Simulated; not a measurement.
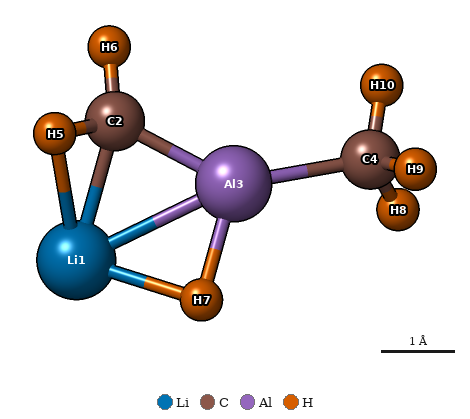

The structure as given in the input (ball-and-stick view, seen on its broad side; atoms are numbered from 1 in the order of the input). Sticks mark near contacts. Bond lengths as drawn: Al–C 1.86 to 1.95 Å, Al–H 1.68 Å, Al–Li 2.45 Å, C–H 1.09 to 1.11 Å, C–Li 2.01 Å and H–Li 1.94 to 2.02 Å.

## Run report: C2H6AlLi, single-point calculation

System: C2H6AlLi.
Method: RKS B3LYP-D4/def2-TZVPP.

The geometry comes from this level: PBE0-D4/def2-TZVP.

Input:
```yaml
crystal:
  periodic: [false, false, false]
  atoms:
    - {symbol: Li, position_ang: [-1.143685, 0.863887, -2.112449]}
    - {symbol: C, position_ang: [0.485561, 1.349880, -1.049492]}
    - {symbol: Al, position_ang: [-0.309968, 0.089080, 0.061219]}
    - {symbol: C, position_ang: [0.240938, -1.315161, 1.302753]}
    - {symbol: H, position_ang: [-0.010309, 2.311905, -1.274570]}
    - {symbol: H, position_ang: [1.560551, 1.516615, -1.062974]}
    - {symbol: H, position_ang: [-1.866515, -0.019997, -0.548718]}
    - {symbol: H, position_ang: [-0.035624, -2.308987, 0.939142]}
    - {symbol: H, position_ang: [-0.242183, -1.186132, 2.276435]}
    - {symbol: H, position_ang: [1.321234, -1.301090, 1.468654]}
basis:
  gaussian: {orbitals: def2-TZVPP}
hamiltonian: {xc: {name: B3LYP}, dispersion: d4}
```

Launched with:
```bash
dft run in.yaml --threads 2 --pin off --events-out ev --progress --plain --max-ram 4352MiB
```

Output:
```
Functional definition: B3LYP
  name "B3LYP"
  cite "Stephens, Devlin, Chabalowski & Frisch, J. Phys. Chem. 98, 11623 (1994) doi:10.1021/j100096a001"
  cite "Becke, Phys. Rev. A 38, 3098 (1988) doi:10.1103/PhysRevA.38.3098"
  cite "Lee, Yang & Parr, Phys. Rev. B 37, 785 (1988) doi:10.1103/PhysRevB.37.785"
  cite "Vosko, Wilk & Nusair, Can. J. Phys. 58, 1200 (1980) doi:10.1139/p80-159"
  parameter a0 = 0.2
  parameter ax = 0.72
  parameter ac = 0.81
  exchange = (1 - a0 - ax)*slater_x + ax*b88_x + a0*exact_x
  correlation = (1 - ac)*vwn_rpa_c + ac*lyp_c
1152 factors; their error is unknown
mean field evaluation 1: about -8956.6109 eV, gradient 8.9e1 eV
mean field evaluation 2: about -8916.0496 eV, gradient 1.2e2 eV
mean field evaluation 4: about -8974.7014 eV, gradient 1.6e1 eV
mean field evaluation 8: about -8975.3344 eV, gradient 2.0e-1 eV
mean field evaluation 16: about -8975.3349 eV, gradient 8.0e-5 eV
mean field -8975.33489520 eV, -329.8374736980 hartree, gradient 8.0e-5 eV, S^2 0.000000; 0 other end points of the search recorded, 0 dependent functions left out
reference -8975.33520224 eV, -329.8374849815 hartree; 17, 17 occupied and 190, 190 virtual orbitals, 1152 factors
Total energy: -8975.59291314 eV, -329.8469556824 hartree
```

Key numbers:

| quantity | value |
| --- | --- |
| outcome | converged |
| total energy | −8975.5929 eV |
| mean-field energy | −8975.3352 eV |
| dispersion energy | −0.2577 eV |
| SCF solution under orbital rotations | stable |
| hardware | 2 threads of Arm Neoverse V2, 108 GiB of memory available, shared host |
| wall time | 3.4 s (CPU time 6.5 s) |
| peak memory | 0.31 GiB |
